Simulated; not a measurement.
# Si on a two-dimensional sheet of ZrS₂: a line through a two-coordinate scan

Aim: follow the energy of Si on a two-dimensional sheet of ZrS₂ (3 atoms of substrate and one adsorbate in a 1 × 1 cell) along one coordinate, height of Si4 above the plane of S3, with the other held at position of Si4 along the long diagonal of the hexagonal surface cell, from above S3 = 4.21 Å.

Computed with an electronic-structure code (DFT PBE+D3(BJ), scalar-relativistic, plane waves, PAW, unless a step's input says otherwise).

24 further runs of the same task are left out: 24 set aside as unsound or not needed. Runs told in other sessions of the task aren't counted.

**1. The starting structure**

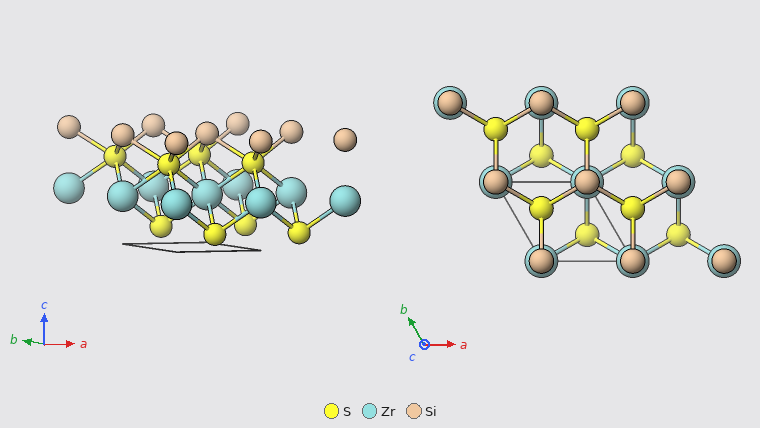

The starting structure, seen from the side (left, normal up) and from above (right) (sulfur yellow, zirconium light teal, silicon light orange; 2×2 surface cells, with atoms on the cell's edges repeated; the outline under the slab is one cell, and the vacuum is left out).

Structure file:

```
S Zr Si
1.0
     3.64884    0.00000    0.00000
    -1.82442    3.15999    0.00000
     0.00000    0.00000   19.91715
S Zr Si
2 1 1
Direct
  0.66667 0.33333 0.20083
  0.33333 0.66667 0.34730
  0.00000 0.00000 0.27406
  0.00000 0.00000 0.40604
```

This is the geometry of the first run shown, built on a cell relaxed beforehand with the same method.

**2. The scan**

Atoms count from 1 in the order of the input.

Si is moved along a line over the surface and along the normal, above a rigid substrate.

The axes are (1) position of Si4 along the long diagonal of the hexagonal surface cell, from above S3: 9 values from 0.00 to 5.62 Å, periodic; (2) height of Si4 above the plane of S3: 8 values from 0.03 to 3.91 Å.

Nothing else is relaxed. Points are written as (first, second).

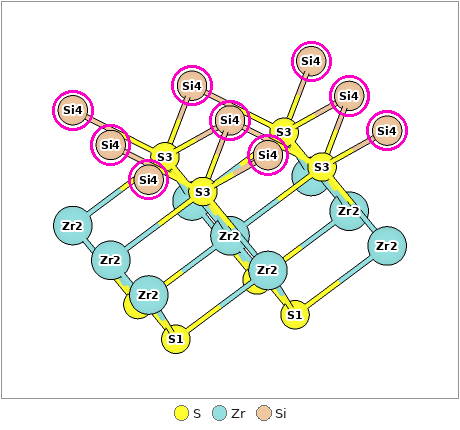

The geometry at (4.21 Å, 1.17 Å). Rings mark the moved atoms.

**3. The run at (4.21 Å, 1.17 Å)**

A dipole layer in the vacuum cancels the field that periodic copies would set up if the slab's two faces differ.

input.yaml reads:

```yaml
crystal:
  lattice:
    - [3.6488371695, 0.0, 0.0]
    - [-1.8244185848, 3.159985683, 0.0]
    - [0.0, 0.0, 19.9171510574]
  atoms:
    - { symbol: S, position: [0.6666666667, 0.3333333333, 0.2008319357] }
    - { symbol: Zr, position: [0.0, 0.0, 0.2740640724] }
    - { symbol: S, position: [0.3333333333, 0.6666666667, 0.3472962091] }
    - { symbol: Si, position: [1.0, 0.0, 0.4060395502], spin: 2.0 }
basis:
  ecutwfc: 420
kpoints:
  mp_grid: { grid: [9, 9, 1] }
hamiltonian:
  xc: pbe
  pseudopotentials: { kind: paw, paw: { folder: soft_1 } }
  dispersion: d3bj
scf:
  occupations: { method: gaussian, width: 0.05 }
output:
  forces: true
  eigenvalues: true
  populations: true
  write_density: true
  write_potential: true
  elf: true
  volumetric_format: npy
magnetization:
  spin_polarized: true
efield:
  axis: 3
  dipole_correction: true
  ramp_width: 0.04
```

Command:

```console
> dft run input.yaml --threads 1 --pin off --max-ram 3072MiB --backend cpu --events-out ev --progress --plain --runs-dir out
```

Standard output, shortened:

```text
Warning: RAYON_NUM_THREADS=1 ignored (pool sized by the plan → 1); use --threads N
[...]
Pseudopotentials: kind: paw
Pseudopotential: S, paw, valence charge 6, recommended cutoff 420 eV (normal), <dir>
Pseudopotential: Zr, paw, valence charge 12, recommended cutoff 420 eV (normal), <dir>
Pseudopotential: Si, paw, valence charge 4, recommended cutoff 420 eV (normal), <dir>
Functional definition: PBE
[...]
Crystal: 4 atoms, lattice volume = 229.650 Å³
Basis set: ecut = 420 eV, 4399 PW (Γ), exchange–correlation on 50×50×270 points (8 copies of the dense FFT grid, shifted against one another)
Bands: 19, of which v1, the nominal top of the filled ones, is band 14 counted from 1 (13 counted from 0)
Symmetry: 6 space group operations
k-points: 12 of 81 (time reversal used)
[...]
Starting moments: Σ|m| = 2 μB on 1 of 4 sites
[...]
SCF iter   1: F=—  HF=-6627.983575 eV  |F-HF|=—  |Δ(HF+E_count)|=         —  Δρ=1.76e-2 (↑1.76e-2 ↓1.39e-2)  dr2=6.00e0  dr2_m=2.38e-1  M=0.221 μB ∫|m|=0.303 μB  β_m=0.34  ethr=3.10e-3  p=-0.000 e·Å  D=-7.26e-8 V/Å  ΔV_dip=0.00 eV  dr2_dipole=1.25e0  V_vac-E_F(+/−)=6.19/6.19 eV  [...]
spin=Collinear: LDOS preconditioning applied to the charge; magnetization (m = ρ↑ − ρ↓) channel mixes plain (no charge-response kernel on spin).
[...]
density mixer auto → broyden: gapped, with few screened modes (density of states about μ 0.71 of a free-electron gas's, 12 screened modes)
[...]
SCF iter  18: F=-6627.066318 eV  HF=-6627.066318 eV  |F-HF|=1.19e-10  |Δ(HF+E_count)|=  5.17e-10  Δρ=8.43e-8 (↑8.43e-8 ↓8.15e-8)  dr2=5.24e-12  dr2_m=1.31e-11  M=-0.000 μB ∫|m|=0.000 μB  ethr=1.00e-12  p=0.065 e·Å  D=5.13e-2 V/Å  ΔV_dip=-1.02 eV  dr2_dipole=4.25e-13  [...]
WARN: the starting moments were not kept: the SCF closed with an absolute magnetisation of 1.2e-5 μB, where they sum to 2 μB in size (1 site). That is at most 0.1 of that sum. Measured as dr2_m measures the in/out step, that magnetisation stands 1.0e-11 eV from none, at or under the [...]
WARN: The input density's exchange-correlation potential varies sharply where the density is thin. Do not read a vacuum level from v_tot or v_xc, or from such a field of the output density. On a cell that repeats whose density bears no net charge and no dipole along the vacuum's axis use [...]
this state was not tested for a lower state beside it, because the mixer in use, unlike msr1, does not test its closes by its own steps (another_mixer; see scf.mixing.algorithm and scf.lower_state_search)
SCF converged after 18 iterations
Magnetization: -0.0000 μB (14.0000 up, 14.0000 down)
Absolute magnetization: 0.0000 μB (∫|ρ↑−ρ↓|, with the PAW one-centre terms)
Spin contamination: 0.0000 ħ² per cell (⟨S²⟩ above its minimum at these occupations)
Per-site moments (μB) at R_I (Å): [(1.3486420688556424e-6, 1.0569540234195527), (-2.666994675053598e-7, 1.056954023419552), (1.0961238525135278e-6, 0.9940226592838843), (-1.1729540155234994e-6, 0.9940226592838843)]
Free energy (F): -6627.066318 eV
[...]
E sigma→0 (E₀):  -6627.065926 eV
Entropy (-TS):   -0.000784 eV (-0.196 meV/atom)
Fermi energy:    -0.221665 eV
Dipole field:    D = 0.051318 V/Å  (p = 0.065129 e·Å, saw-weighted, corrected)
Work function:   Φ+ = 4.7317 eV   Φ− = 5.7539 eV
Levels:          The Fermi level and band energies are counted from a zero that moves with the ramp; work functions are not
[...]
--- Forces (eV/Å), atoms counted from 1 ---
  atom   1  S      0.00000000     0.00000000     0.01244936
  atom   2  Zr     0.00000000     0.00000000    -2.33497436
  atom   3  S     -0.00000000    -0.00000000     0.71354658
  atom   4  Si     0.00000000    -0.00000000     1.60897841
[...]
--- Band table (eV; the first three rows and the last of 24) ---
  k-point 0 ↑: bands = ["-49.4111", "-27.5530", "-27.4465", "-27.4465", "-16.0743", "-12.7907", "-8.2338", "-5.2754", "-5.2754", "-3.9912", "-2.1857", "-2.1857", "-1.7774", "-1.3675", "-0.1776", "-0.1776", "2.5985", "2.8150", "2.8150"]
[...]
--- Löwdin populations: 4 sites ---
  site symbol       q [e]    m [muB]
     0      S      6.2612     0.0000
     1     Zr     11.5578    -0.0000
     2      S      5.9674     0.0000
     3     Si      3.9095    -0.0000
  spilling = 0.010860 (of n_electrons = 28.000000)
```

Wall time 22 s (1 thread of Arm Neoverse V2, shared host); peak memory 0.43 GiB.

Read from this run: work function 4.73 eV (top face), 5.75 eV (bottom face); gap on the mesh 0.12 eV, too small against the smearing to count; dipole along +c 0.065 e·Å per cell.

Site by site:

```csv
atom,Löwdin electrons
S1,6.26
Zr2,11.56
S3,5.97
Si4,3.91
```

The Löwdin counts miss 0.30 of the 28 electrons, which the atomic orbitals do not span, so they are no charges.

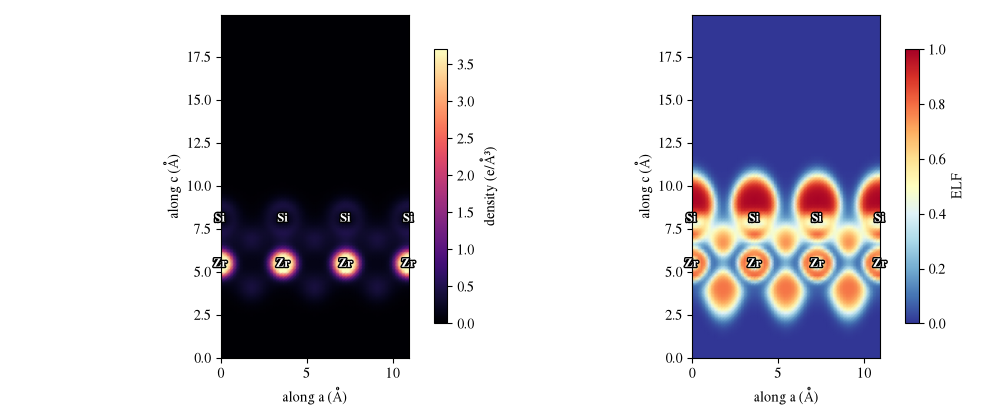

Density (left) and ELF (right) in a lattice plane of the grid's cell (edges 3.65 and 19.92 Å, at 0.000 of the third edge), which holds Zr and Si. Only atoms in the plane are labelled; the density scale stops at 3.70 e/Å³. Both are smooth fields of the valence electrons: close to the nuclei they are not physical.

Outside the cores ELF peaks at 0.99 beside Si, off the lines to its neighbours, 1.1 Å from Si; 0.93 beside S, off the lines to its neighbours, 1.0 Å from S; 0.87 on the S–Zr line, 0.8 Å from S.

**4. Grid point (4.21 Å, 1.74 Å)**

Edit input.yaml of step 3 so:

```diff
@@ -9,3 +9,3 @@
     - { symbol: S, position: [0.3333333333, 0.6666666667, 0.3472962091] }
-    - { symbol: Si, position: [1.0, 0.0, 0.4060395502], spin: 2.0 }
+    - { symbol: Si, position: [1.0, 0.0, 0.4346581011], spin: 2.0 }
 basis:
@@ -24,6 +24,2 @@
   populations: true
-  write_density: true
-  write_potential: true
-  elf: true
-  volumetric_format: npy
 magnetization:
```

Command:

```console
> dft run input.yaml --threads 1 --pin off --max-ram 3072MiB --backend cpu --events-out ev --progress --plain --runs-dir out
```

Standard output, shortened:

```text
Warning: RAYON_NUM_THREADS=1 ignored (pool sized by the plan → 1); use --threads N
[...]
Pseudopotentials: kind: paw
Pseudopotential: S, paw, valence charge 6, recommended cutoff 420 eV (normal), <dir>
Pseudopotential: Zr, paw, valence charge 12, recommended cutoff 420 eV (normal), <dir>
Pseudopotential: Si, paw, valence charge 4, recommended cutoff 420 eV (normal), <dir>
Functional definition: PBE
[...]
Crystal: 4 atoms, lattice volume = 229.650 Å³
Basis set: ecut = 420 eV, 4399 PW (Γ), exchange–correlation on 50×50×270 points (8 copies of the dense FFT grid, shifted against one another)
Bands: 19, of which v1, the nominal top of the filled ones, is band 14 counted from 1 (13 counted from 0)
Symmetry: 6 space group operations
k-points: 12 of 81 (time reversal used)
[...]
Starting moments: Σ|m| = 2 μB on 1 of 4 sites
[...]
WARN: the starting moments were not kept: the SCF closed with an absolute magnetisation of 1.3e-5 μB, where they sum to 2 μB in size (1 site). That is at most 0.1 of that sum. Measured as dr2_m measures the in/out step, that magnetisation stands 1.4e-11 eV from none, at or under the [...]
Free energy (F): -6627.267727 eV
[...]
E sigma→0 (E₀):  -6627.265955 eV
Entropy (-TS):   -0.003546 eV (-0.886 meV/atom)
Fermi energy:    0.050287 eV
Dipole field:    D = 0.072132 V/Å  (p = 0.091545 e·Å, saw-weighted, corrected)
Work function:   Φ+ = 4.2015 eV   Φ− = 5.6381 eV
Levels:          The Fermi level and band energies are counted from a zero that moves with the ramp; work functions are not
[...]
--- Forces (eV/Å), atoms counted from 1 ---
  atom   1  S      0.00000000     0.00000000    -0.11824608
  atom   2  Zr     0.00000000     0.00000000    -0.60947109
  atom   3  S     -0.00000000    -0.00000000     1.00379669
  atom   4  Si     0.00000000     0.00000000    -0.27608035
[...]
--- Band table (eV; the first three rows and the last of 24) ---
  k-point 0 ↑: bands = ["-49.5155", "-27.6226", "-27.4791", "-27.4791", "-14.7278", "-12.5764", "-8.2136", "-4.5238", "-4.1814", "-4.1814", "-2.1984", "-1.6135", "-1.6135", "0.4495", "0.5174", "0.5174", "1.6440", "2.9145", "2.9145"]
[...]
--- Löwdin populations: 4 sites ---
  site symbol       q [e]    m [muB]
     0      S      6.2755    -0.0000
     1     Zr     11.4335    -0.0000
     2      S      6.1264    -0.0000
     3     Si      3.9526    -0.0000
  spilling = 0.007574 (of n_electrons = 28.000000)
```

It took 20 s on 1 thread of Arm Neoverse V2, shared host; peak memory 0.43 GiB.

Read from this run: work function 4.20 eV (top face), 5.64 eV (bottom face); dipole along +c 0.092 e·Å per cell.

**5. A further run, with the input changed**

Edit input.yaml of step 4 so:

```diff
@@ -13,3 +13,3 @@
 kpoints:
-  mp_grid: { grid: [9, 9, 1] }
+  mp_grid: { grid: [9, 9, 1], kspacing: 0.3 }
 hamiltonian:
@@ -20,2 +20,3 @@
   occupations: { method: gaussian, width: 0.05 }
+  max_iter: 75
 output:
@@ -23,3 +24,2 @@
   eigenvalues: true
-  populations: true
 magnetization:
```

Command:

```console
> dft run input.yaml --threads 1 --pin off --max-ram 3072MiB --backend cpu --events-out ev --progress --plain --runs-dir out
```

Standard output:

```text
Error: invalid value for `kpoints.mp_grid.kspacing`: mutually exclusive with `grid` — set one or the other
```

Run time: 0.05 s. Hardware: 1 thread of Arm Neoverse V2, shared host; peak memory 0.059 GiB.

(Part 1 of 2 ends here.)
